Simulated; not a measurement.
# SiC (F-43m): H_C, q = +1, part 2 of 2

Aim: the structure, spin and electronic states of H_C in SiC (F-43m) with charge +1. The model is a cell of 54 host atoms with 1 C taken out and 1 H put in.

Plane-wave PAW DFT, r2SCAN; relaxation and single points of a defect supercell at fixed charge in a uniform background.

So far: The starting structure; Relaxing the atoms, r2SCAN.

## 3. Levels and charges at this geometry

Level of this step: plane-wave PAW DFT, r2SCAN; single point of a charged defect supercell on the structure relaxed with r2SCAN; PAW set soft_1.

This run also reports how far each state near the gap is spread.

Contents of qp1.point/input.yaml:

```yaml
crystal:
  checkpoint: "../qp1.relax.run"
  host: checkpoint
total_charge: 1
basis:
  ecutwfc: 500
  xc_grid: 2
hamiltonian:
  xc: r2scan
  pseudopotentials: { kind: paw, paw: { folder: soft_1 } }
kpoints:
  mp_grid: { grid: [2, 2, 2], shift: [0.5, 0.5, 0.5] }
scf:
  occupations: { method: fixed }
  max_iter: 100
output:
  forces: true
  eigenvalues: true
  charged_corrections:
    epsilon: 7.06
    static_epsilon: 10.43
    defect_position: [0.416667, 0.416667, 0.416667]
  eigenstates: { localisation: true }
  populations: true
  band_densities: [{ bands: [v1, v1] }, { bands: [c1, c1] }]
  write_density: true
  write_potential: true
  volumetric_format: npy
checkpoint:
  read: "../qp1.relax.run"
  write: "../qp1.point.run"
  compress: false
  write_wavefunctions: false
  write_every: 100000
```

The run is started by

```
> dft run input.yaml --threads 4 --pin off --max-ram 7536MiB --backend cpu --events-out ev --progress --plain --runs-dir out
```

Numbers of over 12 decimals in the logs are rounded to 6 here.

The log of the run:

```text
[...]
crystal.checkpoint: the structure is that of <dir>, a `relax` run, at its step 13: its result, under r2scan at a charge of 1 e; 54 atoms read, 0 with a starting moment; crystal.structure_sha256 for this input is
[...]
Crystal: 54 atoms, lattice volume = 558.142 Å³
Basis set: ecut = 500 eV, 14163 PW (Γ), exchange–correlation on 144×144×144 points (8 copies of the dense FFT grid, shifted against one another)
Bands: 160, of which v1, the nominal top of the filled ones, is band 106 counted from 1 (105 counted from 0)
Symmetry: 1 space group operations
[...]
k-points: 4 of 8 (time reversal used)
[...]
SCF iter   1: F=—  HF=-23836.272274 eV  |F-HF|=—  |Δ(HF+E_count)|=         —  Δρ=1.11e-6  dr2=6.26e-9  dr2_τ=1.97e-10  ethr=9.35e-12  ⟨swp⟩=3.0  Hψ=1493  notcnv=0
[...]
SCF iter   2: F=-23836.272274 eV  HF=-23836.272274 eV  |F-HF|=2.01e-9  |Δ(HF+E_count)|=   3.10e-9  Δρ=7.28e-7  dr2=2.77e-9  dr2_τ=3.25e-11  ethr=2.95e-12  ⟨swp⟩=7.5  Hψ=3072  notcnv=0
SCF 1 converged in 2 iterations: F = -23836.272274 eV  dr2 = 2.77e-9
[...]
SCF converged after 2 iterations
Free energy (F): -23836.272274 eV
[...]
Internal energy: -23836.272274 eV  (E = F + TS)
E sigma→0 (E₀):  -23836.272274 eV
Fermi energy:    9.889412 eV
[...]
--- Forces (eV/Å), atoms counted from 1 ---
  atom   1  Si     0.00197847     0.00724781    -0.00196543
  atom   2  C      0.00058028    -0.00040402    -0.00038804
  [... 13 atoms left out ...]
  atom  16  C      0.00339255     0.00127914     0.00002109
  [... 9 atoms left out ...]
  atom  26  C     -0.00221767    -0.00036194    -0.00335656
  atom  27  Si     0.00453208     0.00683006     0.00516659
  atom  28  H     -0.01280626     0.01137647    -0.01562776
  atom  29  Si    -0.00495094    -0.00149055     0.00166390
  atom  30  C     -0.00791154     0.00835478    -0.00641606
  [... 2 atoms left out ...]
  atom  33  Si     0.00978753    -0.00660800     0.01721973
  [... 6 atoms left out ...]
  atom  40  C      0.00215004    -0.00385089    -0.00448279
  [... 4 atoms left out ...]
  atom  45  Si    -0.01372067     0.00297862     0.00592901
  atom  46  C     -0.00339508     0.00575361     0.00160033
  [... 8 atoms left out ...]
  max |Σ_I F_I| component: 7.83e-3 eV/Å
--- Charged-cell corrections in eV (Makov–Payne, q = +1.000 e, ε = 7.060 of the electrons, 10.430 with the ions) ---
[...]
E_corr1          = +0.357746  (monopole, q²α_M/2εL)
  F Makov-Payne    = n/a  (the rows are of the electrons' constant alone; dft place-levels tells what screens the charge)
[...]
--- Band table (eV) ---
[...]
[... further k-points left out ...]
--- Löwdin populations: 54 sites ---
  site symbol       q [e]
     0     Si      2.9342
     1      C      4.9650
  [... 13 atoms left out ...]
    15      C      4.9340
  [... 9 atoms left out ...]
    25      C      4.9170
    26     Si      3.2590
    27      H      1.1539
    28     Si      3.2676
    29      C      4.9169
  [... 2 atoms left out ...]
    32     Si      2.9703
  [... 6 atoms left out ...]
    39      C      4.9339
  [... 4 atoms left out ...]
    44     Si      2.9699
    45      C      4.9590
  [... 8 atoms left out ...]
  spilling = 0.010136 (of n_electrons = 212.000000)
--- Band densities, each state counted as filled ---
  window                                       electrons  max residual (eV)  cut levels
  bands: [v1, v1]                               2.000000             3.4e-9           0
  bands: [c1, c1]                               2.000000             4.2e-5           0
```

Elapsed: 17 s, on 4 threads of Intel Xeon Platinum 8259CL at 2.50GHz (Skylake/Cascade Lake), shared host; peak memory 2.4 GiB; 65 s of CPU time.

States next to the filling edge at the first k-point, on the run's own zero (eigenstates.tsv). The participation number counts the atoms that a state is spread over, of 54; bands count from 0.

```tsv
spin	band	energy (eV)	occupation	participation	largest share on	share
both	100	8.431	2.00	33.7	C6	0.05
both	101	8.513	2.00	35.9	C26	0.05
both	102	8.552	2.00	36.5	C50	0.05
both	103	9.010	2.00	32.6	C6	0.05
both	104	9.021	2.00	31.7	C14	0.05
both	105	9.889	2.00	12.6	Si27	0.18
both	106	11.770	0.00	15.7	Si45	0.13
both	107	11.885	0.00	20.6	Si29	0.16
both	108	12.109	0.00	34.9	Si27	0.08
both	109	12.287	0.00	46.1	Si27	0.06
both	110	12.318	0.00	45.7	Si33	0.04
```

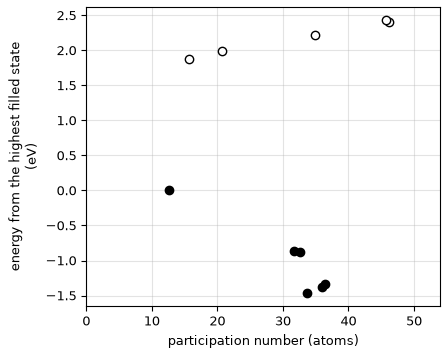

States next to the filling edge at the first k-point: energy against spread. Filled marks are occupied, open marks empty.

Under r2SCAN at the first k-point of a 2×2×2 shifted mesh, the highest filled state is spread over 13 of 54 atoms, and the lowest empty one, 1.88 eV above it, is spread over 16 of 54 atoms.

Löwdin populations of the atoms near the centre, and their excess over far atoms of the same element, which can also hold differences between inequivalent host sites (the log counts sites from 0):

```tsv
atom	distance from the centre (Å)	electrons	excess
H28	1.00	1.154	-
Si29	1.90	3.268	0.334
Si27	1.91	3.259	0.326
Si45	2.03	2.970	0.037
Si33	2.04	2.970	0.037
C30	3.00	4.917	-0.046
C26	3.00	4.917	-0.046
C40	3.03	4.934	-0.029
```

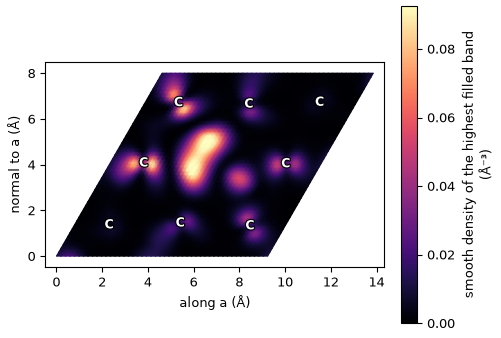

Smooth density of the highest filled band in the ac plane at fractional y = 0.417, through the centre, with atoms of C within 0.45 Å of it.

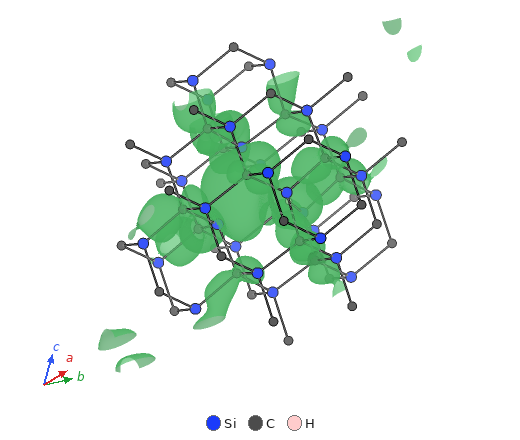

Surface of smooth density of the highest filled band = 0.0084 Å⁻³, which holds about 70 % of the integral of its size. Atoms within 5.5 Å of the centre are drawn. H lies hidden behind other atoms in this view.

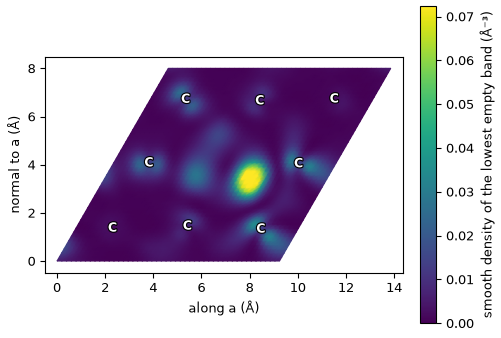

Smooth density of the lowest empty band in the ac plane at fractional y = 0.417, through the centre, with atoms of C within 0.45 Å of it.

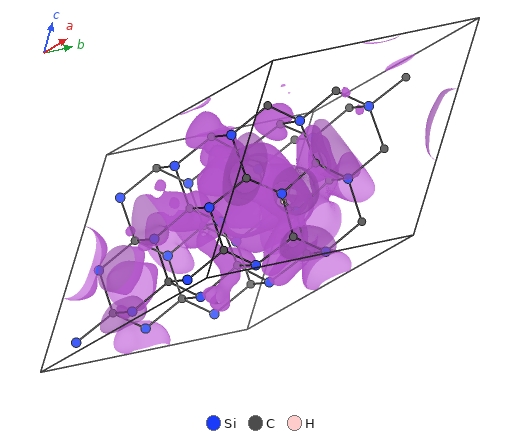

Surface of smooth density of the lowest empty band = 0.0039 Å⁻³, which holds about 70 % of the integral of its size. H lies hidden behind other atoms in this view.

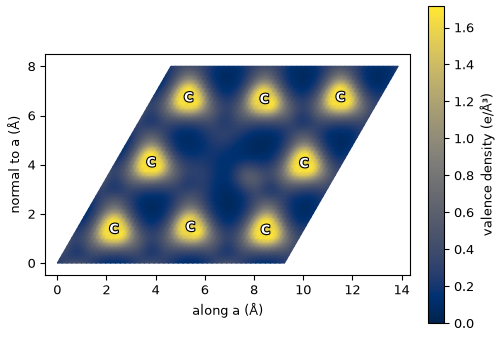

Valence density in the ac plane at fractional y = 0.417, through the centre, with atoms of C within 0.45 Å of it. It is the smooth field of the valence electrons, not physical close to the nuclei.

## 4. A twin run

The first relaxation is repeated from another random start, with a change in its input.

Contents of qp1.try0/input.yaml:

```yaml
crystal:
  lattice:
    - [0.0, 6.53488873, 6.53488873]
    - [6.53488873, 0.0, 6.53488873]
    - [6.53488873, 6.53488873, 0.0]
  atoms:
    - { symbol: Si, position: [0.0, 0.0, 0.0] }
    - { symbol: C, position: [0.08333333, 0.08333333, 0.08333333] }
[... 13 atom lines left out ...]
    - { symbol: C, position: [0.08333333, 0.75, 0.41666667] }
[... 10 atom lines left out ...]
    - { symbol: Si, position: [0.33333333, 0.33333333, 0.33333333] }
    - { symbol: H, position: [0.41666667, 0.41666667, 0.41666667] }
    - { symbol: Si, position: [0.33333333, 0.33333333, 0.66666667] }
    - { symbol: C, position: [0.41666667, 0.41666667, 0.75] }
[... 1 atom line left out ...]
    - { symbol: C, position: [0.41666667, 0.75, 0.08333333] }
    - { symbol: Si, position: [0.33333333, 0.66666667, 0.33333333] }
    - { symbol: C, position: [0.41666667, 0.75, 0.41666667] }
[... 5 atom lines left out ...]
    - { symbol: C, position: [0.75, 0.08333333, 0.41666667] }
[... 3 atom lines left out ...]
    - { symbol: C, position: [0.75, 0.41666667, 0.08333333] }
    - { symbol: Si, position: [0.66666667, 0.33333333, 0.33333333] }
    - { symbol: C, position: [0.75, 0.41666667, 0.41666667] }
[... 7 atom lines left out ...]
    - { symbol: C, position: [0.75, 0.75, 0.75] }
  host:
    repeats: [3, 3, 3]
    atoms:
      - { symbol: Si, position: [0.0, 0.0, 0.0] }
      - { symbol: C, position: [0.25, 0.25, 0.25] }
total_charge: 1
basis:
  ecutwfc: 500
  xc_grid: 2
hamiltonian:
  xc: r2scan
  pseudopotentials: { kind: paw, paw: { folder: soft_1 } }
kpoints:
  mp_grid: { grid: [2, 2, 2], shift: [0.5, 0.5, 0.5] }
scf:
  occupations: { method: fixed }
  max_iter: 100
output:
  forces: true
  charged_corrections:
    epsilon: 7.06
    static_epsilon: 10.43
    defect_position: [0.416667, 0.416667, 0.416667]
relax:
  f_tol: 0.02
  max_steps: 40
  random_displacement: { amplitude: 0.05, seed: 8409 }
magnetization:
  spin_polarized: true
  initial_magnetization: 2
  spin_locking: { lock_magnetization: hard }
```

The log of the run:

```text
[...]
Warning: This run holds its total moment fixed (magnetization.spin_locking.lock_magnetization: hard) and mixes its density by anderson or broyden (scf.mixing.algorithm, typed or taken by auto). [...]
[...]
Crystal: 54 atoms, lattice volume = 558.142 Å³
Basis set: ecut = 500 eV, 14163 PW (Γ), exchange–correlation on 144×144×144 points (8 copies of the dense FFT grid, shifted against one another)
Bands: 161, of which v1, the nominal top of the filled ones, is band 106 counted from 1 (105 counted from 0)
Symmetry: 1 space group operations
k-points: 4 of 8 (time reversal used)
[...]
Starting moments: Σ|m| = 2 μB on 54 of 54 sites
[...]
SCF iter   1: F=—  HF=-23871.469990 eV  |F-HF|=—  |Δ(HF+E_count)|=         —  Δρ=7.38e-2 (↑7.17e-2 ↓7.38e-2)  dr2=1.52e2  dr2_τ=3.72e0  dr2_m=1.02e-1  M=2.000 μB ∫|m|=2.000 μB  β_m=1.20  ethr=3.10e-3  ⟨swp⟩=5.0  Hψ=4494  notcnv=0  defer=412
[...]
spin=Collinear: Resta preconditioning applied to the charge; magnetization (m = ρ↑ − ρ↓) channel mixes plain (no charge-response kernel on spin).
SCF iter   2: F=—  HF=-23841.824190 eV  |F-HF|=—  |Δ(HF+E_count)|=    2.96e1  Δρ=4.20e-2 (↑4.20e-2 ↓4.18e-2)  dr2=4.84e1  dr2_τ=2.02e-1  dr2_m=4.45e-3  M=2.000 μB ∫|m|=2.072 μB  β_m=1.20  ethr=3.10e-3  ⟨swp⟩=3.0  Hψ=2257  notcnv=0  defer=418  κ⁻¹=1.0e0(r=1)
[...]
SCF iter  13: F=-23833.224585 eV  HF=-23833.224585 eV  |F-HF|=8.40e-8  |Δ(HF+E_count)|=   2.24e-6  Δρ=6.88e-6 (↑6.48e-6 ↓6.88e-6)  dr2=7.54e-7  dr2_τ=4.49e-9  dr2_m=1.26e-8  M=2.000 μB ∫|m|=2.151 μB  ethr=1.43e-9  ⟨swp⟩=4.0  Hψ=3448  notcnv=0
SCF 1 converged in 13 iterations: F = -23833.224585 eV  dr2 = 7.54e-7
[...]
relax step   1: F+E_penalty+E_count = -23833.22458530 eV  Δ(F+E_penalty+E_count) = +0.000e0 eV  max|allowed force component| = 2.478e0 eV/Å  Δτ_max = 0.0000 Å  (13 SCF iters, dr2 threshold 1.00e-5 eV, accepted)
[...]
relax step   2: F+E_penalty+E_count = -23834.92426899 eV  Δ(F+E_penalty+E_count) = -1.700e0 eV  max|allowed force component| = 1.209e0 eV/Å  Δτ_max = 0.1555 Å  (11 SCF iters, dr2 threshold 1.00e-4 eV, accepted)
[...]
relax step   5: F+E_penalty+E_count = -23835.58446187 eV  Δ(F+E_penalty+E_count) = -2.852e-2 eV  max|allowed force component| = 1.440e-1 eV/Å  Δτ_max = 0.1406 Å  (8 SCF iters, dr2 threshold 2.22e-5 eV, accepted)
[...]
relax step   9: F+E_penalty+E_count = -23835.59450500 eV  Δ(F+E_penalty+E_count) = -1.179e-3 eV  max|allowed force component| = 1.391e-2 eV/Å  Δτ_max = 0.0392 Å  (10 SCF iters, accepted)
NSCF: frozen V_eff on 4 k-points
[...]
SCF 10 converged in 2 iterations: F = -23835.594505 eV  dr2 = 1.03e-8
[...]
SCF converged after 2 iterations
Stability not checked: this state was not tested for a lower state beside it, because the mixer in use, unlike msr1, does not test its closes by its own steps (another_mixer; see scf.mixing.algorithm and scf.lower_state_search)
Magnetization: 2.0000 μB (107.0000 up, 105.0000 down)
Absolute magnetization: 2.1274 μB (∫|ρ↑−ρ↓|, with the PAW one-centre terms)
[...]
Per-site moments (μB) at R_I (Å): [(0.000531048, 0.777268), (5.574476282117437e-5, 0.775115), (0.00935119, 0.774880), [... 51 left out ...]
Free energy (F): -23835.594505 eV
[...]
Internal energy: -23835.594505 eV  (E = F + TS)
E sigma→0 (E₀):  -23835.594505 eV
Fermi energy:    11.084290 (↑ 11.232333, ↓ 9.016915) eV
[...]
--- Forces (eV/Å), atoms counted from 1 ---
  atom   1  Si     0.00126761    -0.00066774    -0.00103990
  atom   2  C     -0.00153899    -0.00072198     0.00140598
  [... 9 atoms left out ...]
  atom  12  C     -0.00059267    -0.00416344     0.00066061
  [... 3 atoms left out ...]
  atom  16  C      0.00220817    -0.00121656     0.00061092
  [... 10 atoms left out ...]
  atom  27  Si     0.01381267     0.00538752     0.00284047
  atom  28  H     -0.00725187    -0.00310530    -0.01401970
  atom  29  Si    -0.01208526     0.00237448     0.00448457
  atom  30  C      0.00484436    -0.00006300    -0.00037010
  [... 2 atoms left out ...]
  atom  33  Si    -0.00633956    -0.00589041     0.00013955
  atom  34  C      0.00056388     0.00135956    -0.00065356
  [... 10 atoms left out ...]
  atom  45  Si     0.00602819     0.00525569    -0.00311322
  atom  46  C     -0.00381268    -0.00186206     0.00172850
  [... 8 atoms left out ...]
  max |Σ_I F_I| component: 6.24e-3 eV/Å
--- Charged-cell corrections in eV (Makov–Payne, q = +1.000 e, ε = 10.430) ---
[...]
E_corr1          = +0.242156  (monopole, q²α_M/2εL)
[...]
--- Band table (eV; the first three rows and the last of 8) ---
[...]
[... further k-points left out ...]
--- Relaxed structure (9 steps of the walk, 8 accepted, 0 SCFs on fresh bases) ---
  F+E_penalty+E_count = -23835.59450500 eV   max|allowed force component| = 1.391e-2 eV/Å
  atoms:
    - { symbol: Si, position: [-9.323379435171924e-5, 0.001046, -0.000577] }
    - { symbol: C, position: [0.083371, 0.084530, 0.082759] }
    [... 9 atoms left out ...]
    - { symbol: C, position: [0.081610, 0.418535, 0.749675] }
    [... 3 atoms left out ...]
    - { symbol: C, position: [0.085592, 0.748626, 0.416384] }
    [... 10 atoms left out ...]
    - { symbol: Si, position: [0.326260, 0.327242, 0.330935] }
    - { symbol: H, position: [0.372313, 0.373855, 0.449197] }
    - { symbol: Si, position: [0.328233, 0.329732, 0.680384] }
    - { symbol: C, position: [0.417302, 0.418484, 0.749905] }
    [... 2 atoms left out ...]
    - { symbol: Si, position: [0.332805, 0.685138, 0.325451] }
    - { symbol: C, position: [0.419000, 0.751624, 0.417133] }
    [... 10 atoms left out ...]
    - { symbol: Si, position: [0.684038, 0.333989, 0.325104] }
    - { symbol: C, position: [0.750404, 0.420128, 0.417060] }
    [... 8 atoms left out ...]
```

The job ended after 8 min (4 threads; peak memory 2.8 GiB).

The change under test: higher spin. Keys that steer the run, such as step limits, occupations and the start, can differ too, as the input shows.

The steps of the relaxation:

```tsv
step	energy less that of the first step (eV)	largest force component (eV/Å)
1	0.0000	2.4784
2	-1.6997	1.2090
3	-2.1904	0.5373
4	-2.3314	0.3350
5	-2.3599	0.1440
6	-2.3635	0.1049
7	-2.3687	0.0390
8	-2.3674	0.0690
9	-2.3699	0.0139
```

Relaxation step 8 was tried and not accepted.

The atoms that moved most (Å, from the sites as typed, ahead of the random displacement, the mean shift of all atoms taken out):

```tsv
atom	dx	dy	dz	length
H28	-0.072	-0.074	-0.571	0.580
Si45	-0.054	0.063	0.117	0.143
Si33	0.065	-0.052	0.116	0.143
Si27	-0.060	-0.059	-0.087	0.121
Si29	0.062	0.059	-0.058	0.103
C34	0.009	0.021	0.025	0.034
Si51	0.005	0.006	0.032	0.033
Si49	-0.001	-0.001	0.033	0.033
```

With the change (higher spin) the relaxation ends 0.678 eV above the first.

From the caveats of place-levels on the r2SCAN run of this state at a 2×2×2 shifted mesh, each cut to its opening words:

- charge +1: it parts from the run at its places by a charge that spreads by about 1.8 Å along one vector (1.3 Å or more is wide), by its potential at epsilon 7.06, taken [...]
- charge +1: its alignment with the host at atomic sites is doubtful: the mean over the far sites moves by -0.1274 eV from their farther parts to their nearer, more than [...]

The relaxation ends 44 meV an atom lower than the displaced start, with a largest force component of 0.014 eV/Å.

## 5. What came out

| Quantity | Value |
| --- | --- |
| charge | +1 |
| total moment | none, the run has no spin polarisation |
| energy gained in the first finished relaxation of this state as set up | 2.83 eV, from the randomly displaced start |
| largest displacement from the ideal sites | 1.01 Å |
| neighbours of H28 | Si 1.63, Si 1.64, C 2.49, C 2.50, C 2.50, C 2.50 Å |
| move of H28 off its site | 1.01 Å |
| highest filled state at the first k-point | spread over 13 of 54 atoms |
| lowest empty state at the first k-point | 1.88 eV above it, spread over 16 of 54 atoms |

What this shows: At charge +1 the cell relaxes by 2.83 eV from its start (a figure that depends in part on that start) in its first finished relaxation; after the last one (r2SCAN) atoms stand up to 1.01 Å from the ideal sites; at the first k-point the highest filled state is spread over 13 of 54 atoms and the lowest empty one lies 1.88 eV above it. place-levels (r2SCAN) holds charge +1 at 0 μB, and puts (+2/+1) at 0.48 eV and (+1/0) at 1.62 eV above the valence top, with a gap of 1.71 eV. The energy fell by 2.825 eV from the randomly displaced start; against the sites as typed, H28 ends farthest off, by 1.01 Å, once the mean shift is taken out. H28 ends 1.00 Å from where it was put, so the defect's name tells the start alone. Against a neutral run at the same places, place-levels reads the difference in charge as wide (1.80 Å where it is widest against the cell, wide from 1.31 Å); the carrier so read can be that of either run. With the change (higher spin) the relaxation ends 0.678 eV above the first. Keep in mind: r2SCAN makes the gap too small and tends to spread out bound carriers.

[Logs are printed without paths, hosts, clocks, repeated set-up lines and the standing remarks that a program may print on its own settings, such as how far it seeks lower states.]

[Hosts, paths, dates, database ids (printed as entryN), source tags and the programs' standing remarks are cut or masked in the printed files.]

[A defect's name tells the site on which it was built; relaxed atoms can leave that site.]

[For some hosts the program warned that the k-mesh of the response run may be too coarse for force constants and the static dielectric constant; such warnings are not shown here.]
